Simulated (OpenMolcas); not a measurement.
# Pd²⁺ among point charges: CASSCF and CASPT2 levels and susceptibility

How does a field of 5 point charges split the states of Pd²⁺, and what χT follows?

Method: state-averaged CASSCF and CASPT2, spin-orbit coupling by RASSI with atomic mean-field integrals. Code: OpenMolcas 26.06.

## Step 1: The atom as given

| Item | Value |
| --- | --- |
| Species | Pd²⁺ (palladium, Z = 46, 44 electrons) |
| Basis | ANO-RCC-VDZP [6s5p3d1f], 43 functions |
| Scalar Hamiltonian | DKH2, point nucleus |
| Inactive shells | 1s 2s 2p 3s 3p 3d 4s 4p |
| Active space | 8 electrons in 5 orbitals (4d) |
| Some configurations of this space | 4d8 |
| Orbitals | optimised for each spin and parity, averaged over all roots |

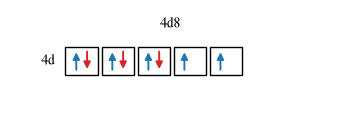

Occupation of the outer shells (arrows by Hund's rule).

The ion sits among 5 point charges of -1.5 e arranged as a trigonal bipyramid (D3h), 2.11 Å from the ion, with the axial distance 2.279 Å.

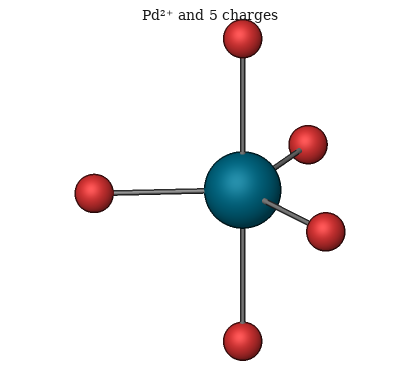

The ion and the point charges (red).

Each step is its own input file, run in one work folder so that later steps find the files of earlier ones. Labels, J, g values, rates, χT and fits are worked out afterwards by a script from the matrices that RASSI stores.

## Step 2: One- and two-electron integrals

File a.inp:

```
&GATEWAY
Coord
1

Pd 0.0 0.0 0.0
Basis=ANO-RCC-VDZP
Group=NoSym
NoMove
AngMom=0.0 0.0 0.0
AMFI
XField
5 Angstrom 0
2.110000 0.000000 0.000000 -1.500000
-1.055000 1.827314 0.000000 -1.500000
-1.055000 -1.827314 0.000000 -1.500000
0.000000 0.000000 2.278800 -1.500000
0.000000 0.000000 -2.278800 -1.500000
&SEWARD
```

Command:

```bash
OMP_NUM_THREADS=1 MOLCAS_MEM=1689 MOLCAS_PROJECT=a pymolcas a.inp > a.log
```

What it wrote:

```text
Basis set label: PD.ANO-RCC...6S5P3D1F.

      Electronic valence basis set:
      ------------------
      Associated Effective Charge  46.000000 au
      Associated Actual Charge     46.000000 au
      Nuclear Model: Point charge

      Shell  nPrim  nBasis  Cartesian Spherical Contaminant
         s      21       6        X
         p      18       5        X
         d      13       3                 X
         f       6       1                 X
                  Relativistic Douglas-Kroll-Hess integrals:
                    - DKH order of Hamiltonian: 2
                    - DKH order of Properties : 0
                  Atomic mean-field integrals
```

## Step 3: Reference wave functions, triplets, 10 roots

File a.inp:

```
&RASSCF
FileOrb=start.orb
Symmetry=1
Spin=3
nActEl=8 0 0
Inactive=18
Ras2=5
CIRoot=10 10 1
SDav=10
CIMx=300
Iter=120 100
PrWF=0.3
OrbListing=Nothing
MaxOrb=0
>>> COPY $Project.JobIph JOB001
```

start.orb holds the contracted functions of the basis, ordered by shell, or the orbitals of the step before.

What it wrote, cut to the lines that bear on the results:

```text
[...]
      Number of active orbitals                  5
[...]
      Spin quantum number                      1.0
[...]
      Active orbitals                            5
[...]
      Number of CSFs                            10
      Number of root(s) required                10
[...]
      Convergence after 11 iterations
[...]
      Natural orbitals and occupation numbers for root  1
      sym 1:   2.000000   2.000000   1.000000   2.000000   1.000000
      Natural orbitals and occupation numbers for root  2
      sym 1:   1.000000   2.000000   1.000000   2.000000   2.000000
      Natural orbitals and occupation numbers for root  3
      sym 1:   1.760074   1.239926   1.239926   1.760074   2.000000
::    RASSCF root number  1 Total energy:  -5044.68680753
::    RASSCF root number  2 Total energy:  -5044.68680752
::    RASSCF root number  3 Total energy:  -5044.67326923
[...]
::    RASSCF root number  7 Total energy:  -5044.66331568
::    RASSCF root number  8 Total energy:  -5044.61096639
::    RASSCF root number  9 Total energy:  -5044.61096639
::    RASSCF root number 10 Total energy:  -5044.60584534
```

## Step 4: Reference wave functions, singlets, 15 roots

File a.inp:

```
&RASSCF
FileOrb=start.orb
Symmetry=1
Spin=1
nActEl=8 0 0
Inactive=18
Ras2=5
CIRoot=15 15 1
SDav=15
CIMx=300
Iter=120 100
PrWF=0.3
OrbListing=Nothing
MaxOrb=0
>>> COPY $Project.JobIph JOB002
```

What it wrote, cut to the lines that bear on the results:

```text
[...]
      Number of active orbitals                  5
[...]
      Spin quantum number                      0.0
[...]
      Active orbitals                            5
[...]
      Number of CSFs                            15
      Number of root(s) required                15
[...]
      Convergence after  8 iterations
[...]
      Natural orbitals and occupation numbers for root  1
      sym 1:   1.988435   1.988435   0.717440   1.652845   1.652845
      Natural orbitals and occupation numbers for root  2
      sym 1:   1.847093   1.847093   1.146844   1.999956   1.159014
      Natural orbitals and occupation numbers for root  3
      sym 1:   1.847093   2.000000   1.152904   1.152911   1.847093
::    RASSCF root number  1 Total energy:  -5044.62985046
::    RASSCF root number  2 Total energy:  -5044.62437853
::    RASSCF root number  3 Total energy:  -5044.62437853
[...]
::    RASSCF root number 12 Total energy:  -5044.58406498
::    RASSCF root number 13 Total energy:  -5044.58261886
::    RASSCF root number 14 Total energy:  -5044.58231268
::    RASSCF root number 15 Total energy:  -5044.46180287
```

## Step 5: RASSI: spin-orbit coupling between the states

File a.inp:

```
&RASSI
NrOfJobIphs=2 10 15
1 2 3 4 5 6 7 8 9 10
1 2 3 4 5 6 7 8 9 10 11 12 13 14 15
IphNames
JOB001
JOB002
EJob
SpinOrbit
DIPRint=1.0
SOCoupling=1000.0
Subsets=2
Property=9
'ANGMOM' 1 'ANGMOM' 2 'ANGMOM' 3 'MLTPL  1' 1 'MLTPL  1' 2 'MLTPL  1' 3
'AMFI' 1 'AMFI' 2 'AMFI' 3
SOProperty=3
'ANGMOM' 1 'ANGMOM' 2 'ANGMOM' 3
```

What it wrote:

```text
SPIN-FREE ENERGIES:
  (Shifted by EMIN (a.u.) =      -5044.6868075291)

 SF State       Relative EMIN(au)   Rel lowest level(eV)    D:o, cm**(-1)      L_eff

     1             0.0000000000        0.0000000000              0.0000         3.0
     2             0.0000000048        0.0000001311              0.0011         3.0
     3             0.0135383018        0.3683959586           2971.3138         3.0
     4             0.0135383026        0.3683959823           2971.3140         3.0
     5             0.0207248245        0.5639512057           4548.5732         3.0
     6             0.0208191418        0.5665177089           4569.2735         3.0
     7             0.0234918448        0.6392456612           5155.8640         3.0
    11             0.0569570669        1.5498807482          12500.6313         2.4
    12             0.0624289970        1.6987795495          13701.5811         2.2
    13             0.0624290009        1.6987796561          13701.5820         2.2
    14             0.0714507010        1.9442726228          15681.6163         2.2
    15             0.0714507024        1.9442726610          15681.6166         2.2
     8             0.0758411411        2.0637425826          16645.2065         1.0
     9             0.0758411434        2.0637426476          16645.2070         1.0
    10             0.0809621904        2.2030934346          17769.1469         1.0
    16             0.0934758931        2.5436086313          20515.5872         3.9
    17             0.0934758956        2.5436086996          20515.5877         3.9
    18             0.0946399422        2.5752840218          20771.0664         3.7
    19             0.0996949066        2.7128366103          21880.5029         4.0
    20             0.0996949066        2.7128366103          21880.5029         4.0
    21             0.1027425467        2.7957671226          22549.3826         3.8
    22             0.1027425475        2.7957671436          22549.3827         3.8
    23             0.1041886666        2.8351180503          22866.7692         4.0
    24             0.1044948514        2.8434497629          22933.9690         4.0
    25             0.2250046575        6.1226886417          49382.8143         0.1
     Dipole printing threshold changed to   1.00000000E+00

++ Dipole transition strengths (spin-free states):
   -----------------------------------------------
     for osc. strength at least  1.00000000E+00

  ( Max oscillator strength is only    2.9621565317879727E-005 )
--
Eigenvalues of complex Hamiltonian:
   -----------------------------------
  (Shifted by EMIN (a.u.) =      -5044.6868075291)

 SO State       Relative EMIN(au)   Rel lowest level(eV)    D:o, cm**(-1)     J-value

     1            -0.0089608942        0.0000000000              0.0000         2.7
     2            -0.0089576863        0.0000872903              0.7040         2.7
     3            -0.0058486268        0.0846891110            683.0637         3.4
     4            -0.0058486227        0.0846892229            683.0646         3.4
     5            -0.0000344983        0.2428996062           1959.1174         3.6
     6            -0.0000344977        0.2428996224           1959.1176         3.6
     7             0.0066304597        0.4242623521           3421.9066         3.9
     8             0.0095047608        0.5024760707           4052.7428         1.6
     9             0.0095047608        0.5024760707           4052.7428         1.6
    10             0.0134573767        0.6100322271           4920.2417         2.8
    11             0.0134573769        0.6100322326           4920.2418         2.8
    12             0.0135095368        0.6114515764           4931.6896         2.4
    13             0.0135095371        0.6114515846           4931.6896         2.4
    14             0.0171190919        0.7096725739           5723.8953         3.0
    15             0.0220361982        0.8434738535           6803.0754         1.5
    16             0.0221258014        0.8459120802           6822.7411         1.5
    17             0.0280201936        1.0063066631           8116.4106         2.3
    18             0.0280201940        1.0063066732           8116.4107         2.3
    19             0.0283394125        1.0149930517           8186.4711         2.2
    20             0.0294851058        1.0461689546           8437.9217         1.3
    21             0.0294851064        1.0461689710           8437.9218         1.3
    22             0.0580874264        1.8244777473          14715.4054         2.3
    23             0.0593177849        1.8579575100          14985.4379         1.2
    24             0.0593177860        1.8579575385          14985.4382         1.2
    25             0.0631405226        1.9619795007          15824.4319         1.8
    26             0.0631405239        1.9619795375          15824.4322         1.8
    27             0.0777957902        2.3607696491          19040.8913         2.1
    28             0.0787177337        2.3858570079          19243.2345         1.3
    29             0.0787177356        2.3858570617          19243.2350         1.3
    30             0.0794255522        2.4051177309          19398.5827         1.0
    31             0.0811931871        2.4532175280          19786.5338         1.2
    32             0.0811931887        2.4532175719          19786.5341         1.2
    33             0.0830773304        2.5044876782          20200.0554         0.8
    34             0.0854095096        2.5679495077          20711.9096         1.9
    35             0.0854095101        2.5679495204          20711.9097         1.9
    36             0.0947389830        2.8218174116          22759.4923         3.6
    37             0.0947389852        2.8218174729          22759.4928         3.6
    38             0.0964994860        2.8697231382          23145.8781         3.6
    39             0.1002589255        2.9720226981          23970.9797         1.6
    40             0.1002589255        2.9720226986          23970.9797         1.6
    41             0.1036794412        3.0650996739          24721.6961         3.3
Weights of the five most important spin-orbit-free states for each spin-orbit state.

 SO State  Total energy (au)           Spin-free states, spin, and weights
 -------------------------------------------------------------------------------------------------------
    1        -0.008961       1 1.0  0.4750    2 1.0  0.4750    5 1.0  0.0463   24 0.0  0.0037    3 1.0  0.0000
    2        -0.008958       1 1.0  0.4751    2 1.0  0.4751    6 1.0  0.0461   23 0.0  0.0038    4 1.0  0.0000
    3        -0.005849       1 1.0  0.7638    3 1.0  0.1050    4 1.0  0.1050    5 1.0  0.0100    6 1.0  0.0099
    4        -0.005849       2 1.0  0.7638    3 1.0  0.1050    4 1.0  0.1050    5 1.0  0.0100    6 1.0  0.0099
    5        -0.000034       3 1.0  0.3684    2 1.0  0.2821    1 1.0  0.2821    7 1.0  0.0602   15 0.0  0.0040
    6        -0.000034       4 1.0  0.3684    2 1.0  0.2821    1 1.0  0.2821    7 1.0  0.0602   14 0.0  0.0040
    7         0.006630       7 1.0  0.3397    3 1.0  0.3220    4 1.0  0.3220   11 0.0  0.0123   18 0.0  0.0035
    8         0.009505       5 1.0  0.4993    6 1.0  0.4945   20 0.0  0.0031   19 0.0  0.0031   12 0.0  0.0000
    9         0.009505       5 1.0  0.4993    6 1.0  0.4945   19 0.0  0.0031   20 0.0  0.0031   13 0.0  0.0000
   10         0.013457       4 1.0  0.3464    7 1.0  0.2401    2 1.0  0.1999    1 1.0  0.1999   14 0.0  0.0092
   11         0.013457       3 1.0  0.3464    7 1.0  0.2401    2 1.0  0.1999    1 1.0  0.1999   15 0.0  0.0092
   12         0.013510       3 1.0  0.3915    4 1.0  0.3915    1 1.0  0.1967   13 0.0  0.0061    6 1.0  0.0060
```

These steps: 5.8 s of run time, 1 thread of Arm Neoverse V1, shared host.

Spin-free states, with their symmetry labels:

| state | degeneracy | E (cm-1) | free-ion L (%) |
| --- | --- | --- | --- |
| 3E | 2 | 0 | F (100) |
| 3E | 2 | 2971 | F (99) |
| 3A1 | 1 | 4549 | F (100) |
| 3A2 | 1 | 4569 | F (100) |
| 3A2 | 1 | 5156 | F (100) |
| 1A1 | 1 | 12501 | D (84) |
| 1E | 2 | 13702 | D (91) |
| 1E | 2 | 15682 | D (94) |
| 3E | 2 | 16645 | P (99) |
| 3A2 | 1 | 17769 | P (100) |
| 1E | 2 | 20516 | G (94) |
| 1A1 | 1 | 20771 | G (83) |
| 1E | 2 | 21881 | G (100) |
| 1E | 2 | 22549 | G (91) |
| 1A1 | 1 | 22867 | G (100) |
| 1A2 | 1 | 22934 | G (100) |
| 1A1 | 1 | 49383 | S (99) |

With spin-orbit coupling:

| E (cm-1) | Degeneracy | Label | 2S+1 | g |
| --- | --- | --- | --- | --- |
| 0.0 | 1 | A2 | 3 |  |
| 0.7 | 1 | A1 | 3 |  |
| 683.1 | 2 | E | 3 | 0.00 0.00 4.36 |
| 1959 | 2 | E | 3 | 0.00 0.00 0.97 |
| 3422 | 1 | A1 | 3 |  |
| 4053 | 2 | E | 3 | 0.00 0.00 9.97 |
| 4920 | 2 | E | 3 | 0.00 0.00 1.67 |
| 4932 | 2 | E | 3 | 0.00 0.00 5.53 |
| 5724 | 1 | A2 | 3 |  |
| 6803 | 1 | A2 | 3 |  |
| 6823 | 1 | A1 | 3 |  |
| 8116 | 2 | E | 3 | 0.00 0.00 3.34 |
| 8186 | 1 | A1 | 3 |  |
| 8438 | 2 | E | 3 | 0.00 0.00 2.22 |
| 14715 | 1 | A1 | 1 |  |
| 14985 | 2 | E | 1 | 0.00 0.00 4.50 |
| 15824 | 2 | E | 3 | 0.00 0.00 2.32 |
| 19041 | 1 | A1 | 3 |  |
| 19243 | 2 | E | 3 | 0.00 0.00 5.28 |
| 19399 | 1 | A2 | 3 |  |
| 19787 | 2 | E | 3 | 0.00 0.00 2.37 |
| 20200 | 1 | A1 | 3 |  |
| 20712 | 2 | E | 3 | 0.00 0.00 3.25 |
| 22759 | 2 | E | 1 | 0.00 0.00 2.03 |

Labels of spin-orbit levels are those of the rotation subgroup (D3 for D3h). Principal g values are given for doublets only; a zero marks a field direction without first-order Zeeman splitting.

Powder χT (cm³ K/mol): 1.91 at 2 K, 1.95 at 5 K, 1.97 at 10 K, 1.99 at 20 K, 2.07 at 50 K, 2.21 at 100 K, 2.34 at 150 K, 2.46 at 200 K, 2.57 at 250 K, 2.65 at 300 K.

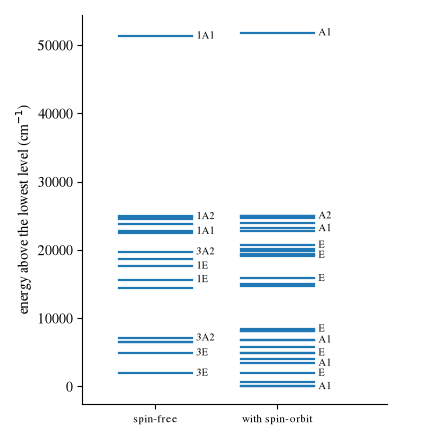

The states in the field without (left) and with (right) spin-orbit coupling.

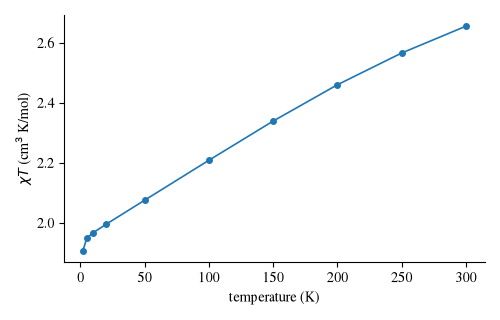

χT against temperature.

Orbitals of the lowest block (energies include the constant potential of the surroundings):

| shell | space | energy (hartree) | mean occupation | ⟨r²⟩ (bohr²) |
| --- | --- | --- | --- | --- |
| 1s | inactive | -898.1459 | 2.000 | 0.00133 |
| 2s | inactive | -133.4701 | 2.000 | 0.0224 |
| 2p | inactive | -119.4032 | 6.000 | 0.0177 |
| 3s | inactive | -24.6731 | 2.000 | 0.163 |
| 3p | inactive | -19.9162 | 6.000 | 0.165 |
| 3d | inactive | -12.3407 | 10.000 | 0.152 |
| 4s | inactive | -2.9928 | 2.000 | 1.03 |
| 4p | inactive | -1.5368 | 6.000 | 1.24 |
| 4d | RAS2 |  | 8.000 | 2.37 |

[end of part 1 of 2]
